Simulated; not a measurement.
# WO (septet): PBE, r2SCAN, B97M-V, PBE0, B3LYP, wB97M-V over vertical spin and charge gaps, def2-SVP

Aim: run WO (septet) with these functionals over vertical spin and charge gaps, and hold them against the top wave-function level at the same points.

Program: an electronic-structure code, Gaussian basis. Level of theory: def2-SVP, all electrons in the functionals. These are calculated values, not measurements.

Plan: PBE, r2SCAN, B97M-V, PBE0, B3LYP, wB97M-V, at charge 0, septet; charge 0, quintet; charge 0, nonet; charge 1, sextet; charge 1, octet (not every functional at every point).

17 further runs of the same task are left out: 2 for a known fault of the program, 5 that didn't finish, 10 set aside as unsound or not needed. Runs told in other sessions of the task aren't counted.

## (1) What is computed

The geometry is a PBE0/def2-TZVP stationary point (not a proven minimum). No spin-orbit coupling is included. Elements past krypton take def2 core potentials.

2 atoms, charge 0, spin multiplicity 7.

Atoms are counted from 1 here; the program's logs count them from 0.

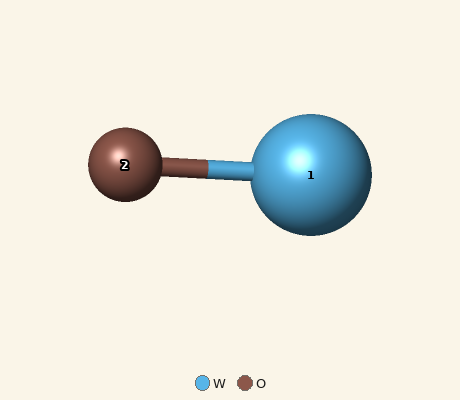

The geometry (tungsten blue, oxygen brown); atoms are numbered from 1 in the order of the file.

No dispersion term is added; B97M-V, wB97M-V hold VV10 nonlocal correlation. B3LYP takes the VWN-RPA correlation.

The geometry shown and the zero of energy belong to the point charge 0, septet. The yardstick, UCCSD(T), and other wave-function levels (R restricted, U unrestricted, valence and pair active spaces) come from earlier runs.

## (2) PBE, charge 0, septet

Contents of in.yaml:

```yaml
crystal:
  periodic: [false, false, false]
  atoms:
    - {symbol: W, position_ang: [0.000000, 0.000000, 0.000000]}
    - {symbol: O, position_ang: [0.000000, 0.000000, 1.994600]}
basis:
  gaussian: {orbitals: def2-SVP}
magnetization: {spin_polarized: true, initial_magnetization: 6}
hamiltonian: {xc: {name: PBE}}
output: {orbitals: {seedname: orbitals}}
```

On the command line:

```
dft run in.yaml --threads 1 --pin off --events-out ev --progress --plain --max-ram 2393MiB
```

Standard output, shortened:

```text
Functional definition: PBE
  name "PBE"
  cite "Perdew, Burke & Ernzerhof, Phys. Rev. Lett. 77, 3865 (1996) doi:10.1103/PhysRevLett.77.3865"
  parent pbe
[...]
450 factors; their error is unknown
[...]
mean field -3864.16627796 eV, -142.0054914891 hartree, gradient 1.8e-5 eV, S^2 12.004896; 9 other end points of the search recorded, 0 dependent functions left out
reference -3864.16631674 eV, -142.0054929143 hartree; 14, 8 occupied and 32, 38 virtual orbitals, 450 factors
Total energy: -3864.16631674 eV, -142.0054929143 hartree
```

Wall time 6 s (1 thread of Arm Neoverse V1, shared host).

From the report: ⟨S²⟩ of the determinant 12.005 (pure septet: 12.00).

## (3) PBE, charge 0, quintet

Changes to in.yaml since step 2:

```diff
@@ -7,3 +7,3 @@
   gaussian: {orbitals: def2-SVP}
-magnetization: {spin_polarized: true, initial_magnetization: 6}
+magnetization: {spin_polarized: true, initial_magnetization: 4}
 hamiltonian: {xc: {name: PBE}}
```

The command is unchanged.

Standard output, shortened:

```text
Functional definition: PBE
  name "PBE"
  cite "Perdew, Burke & Ernzerhof, Phys. Rev. Lett. 77, 3865 (1996) doi:10.1103/PhysRevLett.77.3865"
  parent pbe
[...]
450 factors; their error is unknown
[...]
mean field -3866.34238895 eV, -142.0854620930 hartree, gradient 9.8e-6 eV, S^2 6.126588; 8 other end points of the search recorded, 0 dependent functions left out
reference -3866.34242687 eV, -142.0854634863 hartree; 13, 9 occupied and 33, 37 virtual orbitals, 450 factors
Total energy: -3866.34242687 eV, -142.0854634863 hartree
```

Run time: 7.5 s. Hardware: 1 thread of Arm Neoverse V1, shared host.

From the report: ⟨S²⟩ of the determinant 6.127 (pure quintet: 6.00).

From charge 0, septet: -210.0 kJ/mol.

## (4) PBE, charge 0, nonet

Changes to in.yaml since step 3:

```diff
@@ -7,3 +7,3 @@
   gaussian: {orbitals: def2-SVP}
-magnetization: {spin_polarized: true, initial_magnetization: 4}
+magnetization: {spin_polarized: true, initial_magnetization: 8}
 hamiltonian: {xc: {name: PBE}}
```

The command is unchanged.

Standard output, shortened:

```text
Functional definition: PBE
  name "PBE"
  cite "Perdew, Burke & Ernzerhof, Phys. Rev. Lett. 77, 3865 (1996) doi:10.1103/PhysRevLett.77.3865"
  parent pbe
[...]
450 factors; their error is unknown
[...]
mean field -3858.54956119 eV, -141.7990809549 hartree, gradient 2.7e-5 eV, S^2 20.002566; 7 other end points of the search recorded, 0 dependent functions left out
reference -3858.54960129 eV, -141.7990824286 hartree; 15, 7 occupied and 31, 39 virtual orbitals, 450 factors
Total energy: -3858.54960129 eV, -141.7990824286 hartree
```

Run time: 4.8 s. Hardware: 1 thread of Arm Neoverse V1, shared host.

From the report: ⟨S²⟩ of the determinant 20.003 (pure nonet: 20.00).

From charge 0, septet: +541.9 kJ/mol.

## (5) PBE, charge 1, sextet

Changes to in.yaml since step 4:

```diff
@@ -7,3 +7,4 @@
   gaussian: {orbitals: def2-SVP}
-magnetization: {spin_polarized: true, initial_magnetization: 8}
+total_charge: 1
+magnetization: {spin_polarized: true, initial_magnetization: 5}
 hamiltonian: {xc: {name: PBE}}
```

The command is unchanged.

Standard output, shortened:

```text
Functional definition: PBE
  name "PBE"
  cite "Perdew, Burke & Ernzerhof, Phys. Rev. Lett. 77, 3865 (1996) doi:10.1103/PhysRevLett.77.3865"
  parent pbe
[...]
450 factors; their error is unknown
[...]
mean field -3856.36667240 eV, -141.7188612713 hartree, gradient 3.0e-5 eV, S^2 8.767040; 15 other end points of the search recorded, 0 dependent functions left out
reference -3856.36671656 eV, -141.7188628942 hartree; 13, 8 occupied and 33, 38 virtual orbitals, 450 factors
Total energy: -3856.36671656 eV, -141.7188628942 hartree
```

Wall time 12 s (1 thread of Arm Neoverse V1, shared host).

From the report: ⟨S²⟩ of the determinant 8.767 (pure sextet: 8.75).

From charge 0, septet: +752.5 kJ/mol.

## (6) PBE, charge 1, octet

Changes to in.yaml since step 5:

```diff
@@ -8,3 +8,3 @@
 total_charge: 1
-magnetization: {spin_polarized: true, initial_magnetization: 5}
+magnetization: {spin_polarized: true, initial_magnetization: 7}
 hamiltonian: {xc: {name: PBE}}
```

Launched as before.

Standard output, shortened:

```text
Functional definition: PBE
  name "PBE"
  cite "Perdew, Burke & Ernzerhof, Phys. Rev. Lett. 77, 3865 (1996) doi:10.1103/PhysRevLett.77.3865"
  parent pbe
[...]
450 factors; their error is unknown
[...]
mean field -3852.92701190 eV, -141.5924560795 hartree, gradient 2.0e-5 eV, S^2 15.752812; 4 other end points of the search recorded, 0 dependent functions left out
reference -3852.92705765 eV, -141.5924577610 hartree; 14, 7 occupied and 32, 39 virtual orbitals, 450 factors
Total energy: -3852.92705765 eV, -141.5924577610 hartree
```

Wall time 3.4 s (1 thread of Arm Neoverse V1, shared host).

From the report: ⟨S²⟩ of the determinant 15.753 (pure octet: 15.75).

From charge 0, septet: +1084.4 kJ/mol.

## (7) r2SCAN, charge 0, septet

Contents of in.yaml:

```yaml
crystal:
  periodic: [false, false, false]
  atoms:
    - {symbol: W, position_ang: [0.000000, 0.000000, 0.000000]}
    - {symbol: O, position_ang: [0.000000, 0.000000, 1.994600]}
basis:
  gaussian: {orbitals: def2-SVP}
magnetization: {spin_polarized: true, initial_magnetization: 6}
hamiltonian: {xc: {name: r2SCAN}}
output: {forces: true}
```

The command is unchanged.

Standard output, shortened:

```text
Functional definition: r2SCAN
  name "r2SCAN"
  cite "Furness, Kaplan, Ning, Perdew & Sun, J. Phys. Chem. Lett. 11, 8208 (2020) doi:10.1021/acs.jpclett.0c02405"
  cite "Furness, Kaplan, Ning, Perdew & Sun, J. Phys. Chem. Lett. 11, 9248 (2020) doi:10.1021/acs.jpclett.0c03077"
  parent r2scan
[...]
450 factors; their error is unknown
[...]
mean field -3865.62433330 eV, -142.0590740345 hartree, gradient 5.0e-5 eV, S^2 12.009191; 5 other end points of the search recorded, 0 dependent functions left out
[...]
reference -3865.62436172 eV, -142.0590750789 hartree; 14, 8 occupied and 32, 38 virtual orbitals, 450 factors
Total energy: -3865.62436172 eV, -142.0590750789 hartree
Atom 0 at     0.000000     0.000000     0.000000 Å, force     0.000000     0.000000    -0.301518 eV/Å
Atom 1 at     0.000000     0.000000     1.994600 Å, force    -0.000000    -0.000000     0.301518 eV/Å
Dipole moment:     0.000000     0.000000    -0.576369 e Å
```

It took 8.5 s on 1 thread of Arm Neoverse V1, shared host.

From the report: ⟨S²⟩ of the determinant 12.009 (pure septet: 12.00).

## (8) r2SCAN, charge 0, quintet

Changes to in.yaml since step 7:

```diff
@@ -7,3 +7,3 @@
   gaussian: {orbitals: def2-SVP}
-magnetization: {spin_polarized: true, initial_magnetization: 6}
+magnetization: {spin_polarized: true, initial_magnetization: 4}
 hamiltonian: {xc: {name: r2SCAN}}
```

Launched as before.

Standard output, shortened:

```text
Functional definition: r2SCAN
  name "r2SCAN"
  cite "Furness, Kaplan, Ning, Perdew & Sun, J. Phys. Chem. Lett. 11, 8208 (2020) doi:10.1021/acs.jpclett.0c02405"
  cite "Furness, Kaplan, Ning, Perdew & Sun, J. Phys. Chem. Lett. 11, 9248 (2020) doi:10.1021/acs.jpclett.0c03077"
  parent r2scan
[...]
450 factors; their error is unknown
[...]
mean field -3867.30097465 eV, -142.1206894675 hartree, gradient 5.6e-5 eV, S^2 6.287786; 4 other end points of the search recorded, 0 dependent functions left out
[...]
reference -3867.30100495 eV, -142.1206905810 hartree; 13, 9 occupied and 33, 37 virtual orbitals, 450 factors
Total energy: -3867.30100495 eV, -142.1206905810 hartree
Atom 0 at     0.000000     0.000000     0.000000 Å, force     0.000000     0.000000     5.928307 eV/Å
Atom 1 at     0.000000     0.000000     1.994600 Å, force    -0.000000    -0.000000    -5.928307 eV/Å
Dipole moment:     0.000000     0.000000    -0.964125 e Å
```

It took 9 s on 1 thread of Arm Neoverse V1, shared host.

From the report: ⟨S²⟩ of the determinant 6.288 (pure quintet: 6.00).

From charge 0, septet: -161.8 kJ/mol.

## (9) r2SCAN, charge 0, nonet

Changes to in.yaml since step 8:

```diff
@@ -7,3 +7,3 @@
   gaussian: {orbitals: def2-SVP}
-magnetization: {spin_polarized: true, initial_magnetization: 4}
+magnetization: {spin_polarized: true, initial_magnetization: 8}
 hamiltonian: {xc: {name: r2SCAN}}
```

Same command.

Standard output, shortened:

```text
Functional definition: r2SCAN
  name "r2SCAN"
  cite "Furness, Kaplan, Ning, Perdew & Sun, J. Phys. Chem. Lett. 11, 8208 (2020) doi:10.1021/acs.jpclett.0c02405"
  cite "Furness, Kaplan, Ning, Perdew & Sun, J. Phys. Chem. Lett. 11, 9248 (2020) doi:10.1021/acs.jpclett.0c03077"
  parent r2scan
[...]
450 factors; their error is unknown
[...]
mean field -3860.28238505 eV, -141.8627610572 hartree, gradient 3.4e-5 eV, S^2 20.005480; 4 other end points of the search recorded, 0 dependent functions left out
[...]
reference -3860.28240405 eV, -141.8627617555 hartree; 15, 7 occupied and 31, 39 virtual orbitals, 450 factors
Total energy: -3860.28240405 eV, -141.8627617555 hartree
Atom 0 at     0.000000     0.000000     0.000000 Å, force    -0.000000     0.000000    -8.765637 eV/Å
Atom 1 at     0.000000     0.000000     1.994600 Å, force     0.000000    -0.000000     8.765637 eV/Å
Dipole moment:     0.000000     0.000000     0.988308 e Å
```

It took 7.5 s on 1 thread of Arm Neoverse V1, shared host.

From the report: ⟨S²⟩ of the determinant 20.005 (pure nonet: 20.00).

From charge 0, septet: +515.4 kJ/mol.

## (10) r2SCAN, charge 1, sextet

Changes to in.yaml since step 9:

```diff
@@ -7,3 +7,4 @@
   gaussian: {orbitals: def2-SVP}
-magnetization: {spin_polarized: true, initial_magnetization: 8}
+total_charge: 1
+magnetization: {spin_polarized: true, initial_magnetization: 5}
 hamiltonian: {xc: {name: r2SCAN}}
```

Launched as before.

Standard output, shortened:

```text
Functional definition: r2SCAN
  name "r2SCAN"
  cite "Furness, Kaplan, Ning, Perdew & Sun, J. Phys. Chem. Lett. 11, 8208 (2020) doi:10.1021/acs.jpclett.0c02405"
  cite "Furness, Kaplan, Ning, Perdew & Sun, J. Phys. Chem. Lett. 11, 9248 (2020) doi:10.1021/acs.jpclett.0c03077"
  parent r2scan
[...]
450 factors; their error is unknown
[...]
mean field -3857.69540303 eV, -141.7676912216 hartree, gradient 3.6e-5 eV, S^2 8.777698; 14 other end points of the search recorded, 0 dependent functions left out
[...]
reference -3857.69542607 eV, -141.7676920684 hartree; 13, 8 occupied and 33, 38 virtual orbitals, 450 factors
Total energy: -3857.69542607 eV, -141.7676920684 hartree
Atom 0 at     0.000000     0.000000     0.000000 Å, force     0.000000     0.000000     2.180057 eV/Å
Atom 1 at     0.000000     0.000000     1.994600 Å, force    -0.000000    -0.000000    -2.180057 eV/Å
Dipole moment:     0.000000     0.000000    -0.626541 e Å
```

Wall time 28 s (1 thread of Arm Neoverse V1, shared host).

From the report: ⟨S²⟩ of the determinant 8.778 (pure sextet: 8.75).

From charge 0, septet: +765.0 kJ/mol.

## (11) r2SCAN, charge 1, octet

Changes to in.yaml since step 10:

```diff
@@ -8,4 +8,3 @@
 total_charge: 1
-magnetization: {spin_polarized: true, initial_magnetization: 5}
+magnetization: {spin_polarized: true, initial_magnetization: 7}
 hamiltonian: {xc: {name: r2SCAN}}
-output: {forces: true}
```

Same command.

Standard output, shortened:

```text
Functional definition: r2SCAN
  name "r2SCAN"
  cite "Furness, Kaplan, Ning, Perdew & Sun, J. Phys. Chem. Lett. 11, 8208 (2020) doi:10.1021/acs.jpclett.0c02405"
  cite "Furness, Kaplan, Ning, Perdew & Sun, J. Phys. Chem. Lett. 11, 9248 (2020) doi:10.1021/acs.jpclett.0c03077"
  parent r2scan
[...]
450 factors; their error is unknown
[...]
mean field -3854.65605882 eV, -141.6559973821 hartree, gradient 3.9e-5 eV, S^2 15.755850; 1 other end points of the search recorded, 0 dependent functions left out
reference -3854.65607648 eV, -141.6559980309 hartree; 14, 7 occupied and 32, 39 virtual orbitals, 450 factors
Total energy: -3854.65607648 eV, -141.6559980309 hartree
```

It took 3.6 s on 1 thread of Arm Neoverse V1, shared host.

From the report: ⟨S²⟩ of the determinant 15.756 (pure octet: 15.75).

From charge 0, septet: +1058.3 kJ/mol.

## (12) B97M-V, charge 0, septet

Contents of in.yaml:

```yaml
crystal:
  periodic: [false, false, false]
  atoms:
    - {symbol: W, position_ang: [0.000000, 0.000000, 0.000000]}
    - {symbol: O, position_ang: [0.000000, 0.000000, 1.994600]}
basis:
  gaussian: {orbitals: def2-SVP}
magnetization: {spin_polarized: true, initial_magnetization: 6}
hamiltonian: {xc: {name: B97M-V}}
```

The command is unchanged.

Standard output, shortened:

```text
Functional definition: B97M-V
  name "B97M-V"
  cite "Mardirossian & Head-Gordon, J. Chem. Phys. 142, 074111 (2015) doi:10.1063/1.4907719"
  cite "Becke, J. Chem. Phys. 107, 8554 (1997) doi:10.1063/1.475007"
  cite "Vydrov & Van Voorhis, J. Chem. Phys. 133, 244103 (2010) doi:10.1063/1.3521275"
  # Of w^i u^j: cxij and so on, Table III.
[...]
  gx(w, u) = cx00 + cx01*u + cx02*u^2 + (cx10 + cx11*u)*w
[...]
  gos(w, u) = cos00 + cos01*u + cos03*u^3 + cos10*w + cos32*w^3*u^2
[...]
      + integral(e_c_pw_mod_opposite_spin*gos(b97_w_opposite, b97_u_opposite)) + vv10(b, c)
450 factors; their error is unknown
[...]
mean field -3864.61196158 eV, -142.0218700600 hartree, gradient 2.5e-5 eV, S^2 12.008520; 8 other end points of the search recorded, 0 dependent functions left out
reference -3864.61201398 eV, -142.0218719855 hartree; 14, 8 occupied and 32, 38 virtual orbitals, 450 factors
Total energy: -3864.61201398 eV, -142.0218719855 hartree
```

Wall time 28 s (1 thread of Arm Neoverse V1, shared host).

From the report: ⟨S²⟩ of the determinant 12.009 (pure septet: 12.00).

## (13) B97M-V, charge 0, quintet

Changes to in.yaml since step 12:

```diff
@@ -7,3 +7,3 @@
   gaussian: {orbitals: def2-SVP}
-magnetization: {spin_polarized: true, initial_magnetization: 6}
+magnetization: {spin_polarized: true, initial_magnetization: 4}
 hamiltonian: {xc: {name: B97M-V}}
```

The command is unchanged.

Standard output, shortened:

```text
Functional definition: B97M-V
  name "B97M-V"
  cite "Mardirossian & Head-Gordon, J. Chem. Phys. 142, 074111 (2015) doi:10.1063/1.4907719"
  cite "Becke, J. Chem. Phys. 107, 8554 (1997) doi:10.1063/1.475007"
  cite "Vydrov & Van Voorhis, J. Chem. Phys. 133, 244103 (2010) doi:10.1063/1.3521275"
  # Of w^i u^j: cxij and so on, Table III.
[...]
  gx(w, u) = cx00 + cx01*u + cx02*u^2 + (cx10 + cx11*u)*w
[...]
  gos(w, u) = cos00 + cos01*u + cos03*u^3 + cos10*w + cos32*w^3*u^2
[...]
      + integral(e_c_pw_mod_opposite_spin*gos(b97_w_opposite, b97_u_opposite)) + vv10(b, c)
450 factors; their error is unknown
[...]
mean field -3866.26264846 eV, -142.0825316840 hartree, gradient 2.7e-5 eV, S^2 6.294550; 8 other end points of the search recorded, 0 dependent functions left out
reference -3866.26269463 eV, -142.0825333808 hartree; 13, 9 occupied and 33, 37 virtual orbitals, 450 factors
Total energy: -3866.26269463 eV, -142.0825333808 hartree
```

It took 32 s on 1 thread of Arm Neoverse V1, shared host.

From the report: ⟨S²⟩ of the determinant 6.295 (pure quintet: 6.00).

From charge 0, septet: -159.3 kJ/mol.

## (14) PBE0, charge 0, septet

Contents of in.yaml:

```yaml
crystal:
  periodic: [false, false, false]
  atoms:
    - {symbol: W, position_ang: [0.000000, 0.000000, 0.000000]}
    - {symbol: O, position_ang: [0.000000, 0.000000, 1.994600]}
basis:
  gaussian: {orbitals: def2-SVP}
magnetization: {spin_polarized: true, initial_magnetization: 6}
hamiltonian: {xc: {name: PBE0}}
output: {forces: true, orbitals: {seedname: orbitals}}
```

The command is unchanged.

Standard output, shortened:

```text
Functional definition: PBE0
  name "PBE0"
  cite "Adamo & Barone, J. Chem. Phys. 110, 6158 (1999) doi:10.1063/1.478522"
  cite "Perdew, Burke & Ernzerhof, Phys. Rev. Lett. 77, 3865 (1996) doi:10.1103/PhysRevLett.77.3865"
  parent pbe
[...]
443 factors; integrals over basis functions are off by at most 1.0e-3 eV
[...]
mean field -3863.02688953 eV, -141.9636197365 hartree, gradient 3.6e-5 eV, S^2 12.006186; 2 other end points of the search recorded, 0 dependent functions left out
[...]
reference -3863.02691898 eV, -141.9636208190 hartree; 14, 8 occupied and 32, 38 virtual orbitals, 443 factors
Total energy: -3863.02691898 eV, -141.9636208190 hartree
Atom 0 at     0.000000     0.000000     0.000000 Å, force    -0.000000     0.000000    -0.169796 eV/Å
Atom 1 at     0.000000     0.000000     1.994600 Å, force     0.000000    -0.000000     0.169796 eV/Å
Dipole moment:     0.000000     0.000000    -0.614396 e Å
```

It took 2.6 s on 1 thread of Arm Neoverse V1, shared host.

From the report: ⟨S²⟩ of the determinant 12.006 (pure septet: 12.00).

## (15) PBE0, charge 0, quintet

Changes to in.yaml since step 14:

```diff
@@ -7,3 +7,3 @@
   gaussian: {orbitals: def2-SVP}
-magnetization: {spin_polarized: true, initial_magnetization: 6}
+magnetization: {spin_polarized: true, initial_magnetization: 4}
 hamiltonian: {xc: {name: PBE0}}
```

The command is unchanged.

Standard output, shortened:

```text
Functional definition: PBE0
  name "PBE0"
  cite "Adamo & Barone, J. Chem. Phys. 110, 6158 (1999) doi:10.1063/1.478522"
  cite "Perdew, Burke & Ernzerhof, Phys. Rev. Lett. 77, 3865 (1996) doi:10.1103/PhysRevLett.77.3865"
  parent pbe
[...]
443 factors; integrals over basis functions are off by at most 1.0e-3 eV
[...]
mean field -3864.54676085 eV, -142.0194739772 hartree, gradient 3.1e-5 eV, S^2 6.342560; 6 other end points of the search recorded, 0 dependent functions left out
[...]
reference -3864.54678993 eV, -142.0194750462 hartree; 13, 9 occupied and 33, 37 virtual orbitals, 443 factors
Total energy: -3864.54678993 eV, -142.0194750462 hartree
Atom 0 at     0.000000     0.000000     0.000000 Å, force    -0.000000     0.000000     6.010549 eV/Å
Atom 1 at     0.000000     0.000000     1.994600 Å, force     0.000000    -0.000000    -6.010549 eV/Å
Dipole moment:     0.000000     0.000000    -0.988541 e Å
```

Run time: 5.5 s. Hardware: 1 thread of Arm Neoverse V1, shared host.

From the report: ⟨S²⟩ of the determinant 6.343 (pure quintet: 6.00).

From charge 0, septet: -146.6 kJ/mol.

## (16) PBE0, charge 0, nonet

Changes to in.yaml since step 15:

```diff
@@ -7,3 +7,3 @@
   gaussian: {orbitals: def2-SVP}
-magnetization: {spin_polarized: true, initial_magnetization: 4}
+magnetization: {spin_polarized: true, initial_magnetization: 8}
 hamiltonian: {xc: {name: PBE0}}
```

Launched as before.

Standard output, shortened:

```text
Functional definition: PBE0
  name "PBE0"
  cite "Adamo & Barone, J. Chem. Phys. 110, 6158 (1999) doi:10.1063/1.478522"
  cite "Perdew, Burke & Ernzerhof, Phys. Rev. Lett. 77, 3865 (1996) doi:10.1103/PhysRevLett.77.3865"
  parent pbe
[...]
443 factors; integrals over basis functions are off by at most 1.0e-3 eV
[...]
mean field -3857.79553361 eV, -141.7713709524 hartree, gradient 3.5e-5 eV, S^2 20.003663; 2 other end points of the search recorded, 0 dependent functions left out
[...]
reference -3857.79556423 eV, -141.7713720777 hartree; 15, 7 occupied and 31, 39 virtual orbitals, 443 factors
Total energy: -3857.79556423 eV, -141.7713720777 hartree
Atom 0 at     0.000000     0.000000     0.000000 Å, force    -0.000000     0.000000    -8.637106 eV/Å
Atom 1 at     0.000000     0.000000     1.994600 Å, force     0.000000    -0.000000     8.637106 eV/Å
Dipole moment:     0.000000     0.000000     0.990230 e Å
```

It took 3.2 s on 1 thread of Arm Neoverse V1, shared host.

From the report: ⟨S²⟩ of the determinant 20.004 (pure nonet: 20.00).

From charge 0, septet: +504.7 kJ/mol.

(Part 1 of 3 ends here.)
